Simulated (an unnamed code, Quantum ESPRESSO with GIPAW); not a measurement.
# ¹⁷O MAS NMR of RbPO₃ at two fields

RbPO₃ (space group Cmcm, No. 63). Shieldings were computed by the GIPAW method with PBEsol in Quantum ESPRESSO, after the atoms had been relaxed in the given cell. The field gradients at the nuclei come from a PBEsol calculation by the unnamed code on the same atoms. ¹⁷O has spin 5/2. Drawn is its central transition under fast spinning, to second order in the quadrupolar coupling, with 6.4 ppm of broadening; dotted lines mark the isotropic shifts.

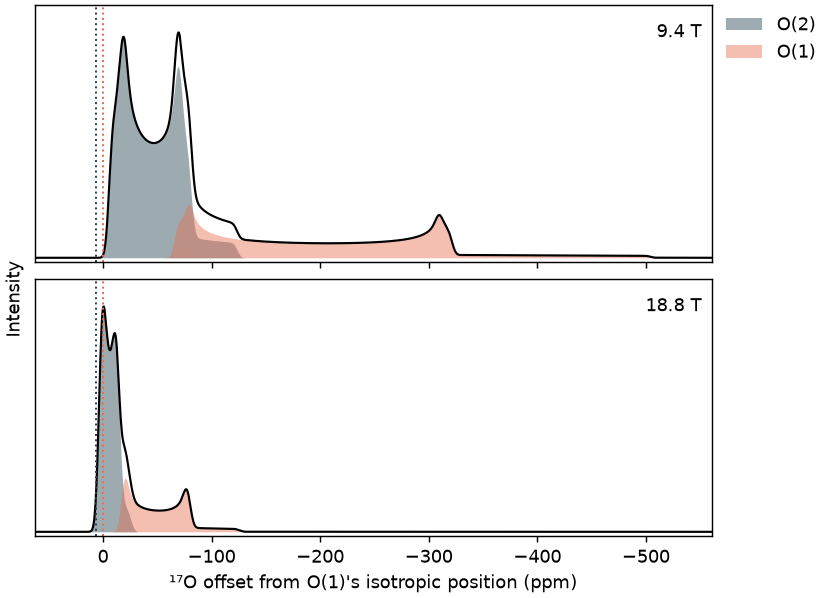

```
site                            neighbours  atoms in the computed cell  offset (ppm)  C_Q (MHz)     η
O(2)  one P and three Rb at 1.50 to 3.01 Å                           4           7.0       5.05  0.18
O(1)         the bridge P–O–P (angle 180°)                           2           0.0       9.95  0.05
```

The steps and horns of the line aren't separate sites; they belong to crystallites turned differently against the field. The second-order effect pulls the line to the right of its isotropic position, the centre of gravity of O(1) by 201.9 ppm at 9.4 T and by 50.5 ppm at 18.8 T. In ppm it falls with the square of the field, so the width shrinks by the same factor, 4.0. O(1) has the larger coupling and therefore the broader line of the two. The structure is taken as given: this run doesn't tell whether it is the form that the compound takes at room conditions.

Measured cost of this study's runs, whether or not they are used above (PBEsol, RbPO3, 10 atoms, k-mesh 3×3×4), on shared hosts:

| program | run | cutoff | hardware | wall time |
| --- | --- | --- | --- | --- |
| unnamed code | SCF and fields at the nuclei | 420 eV | 4 threads of Arm Neoverse V2 | 1.5 s |

Each time is that of one step. Some steps read the files of earlier runs, which need not all be listed here.

[This study's Quantum ESPRESSO runs used a patched development version (8.0dev).]
